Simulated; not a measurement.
System: Na₂Te, space group Fm-3m (No. 225).

Starting cell:
```xyz
3
Lattice="0.0000 3.6391 3.6391 3.6391 0.0000 3.6391 3.6391 3.6391 0.0000" Properties=species:S:1:pos:R:3 pbc="T T T"
Na    1.8195    1.8195    1.8195
Na    5.4586    5.4586    5.4586
Te    0.0000    0.0000    0.0000
```

Computed with an electronic-structure code: Born effective charges by linear response at the zone centre, in units of the proton charge, Cartesian axes of the given cell; DFT, r2SCAN, plane waves, PAW. Level: r2SCAN, no spin polarisation.

- periodic directions: 3
- potentials: PAW
- wave cutoff: 500 eV
- k mesh: 6×6×6

Predict the mean Born effective charge of each atom. The cases: Na 1; Na 2; Te.

The largest in size is that of Te, −1.98 e, and the charges add up to 0.00 e. The charges are isotropic.

```csv
atom,mean Born effective charge (e)
Na 1,0.987
Na 2,0.987
Te,-1.975
```

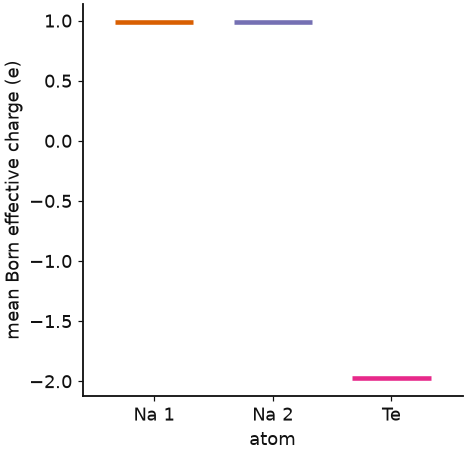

The run behind this (3 atoms in its input) took 67 s on 2 threads of AMD EPYC 7R13 (Zen 3), with a peak memory of 1.4 GiB. The host was shared with other jobs. The program was a development build.
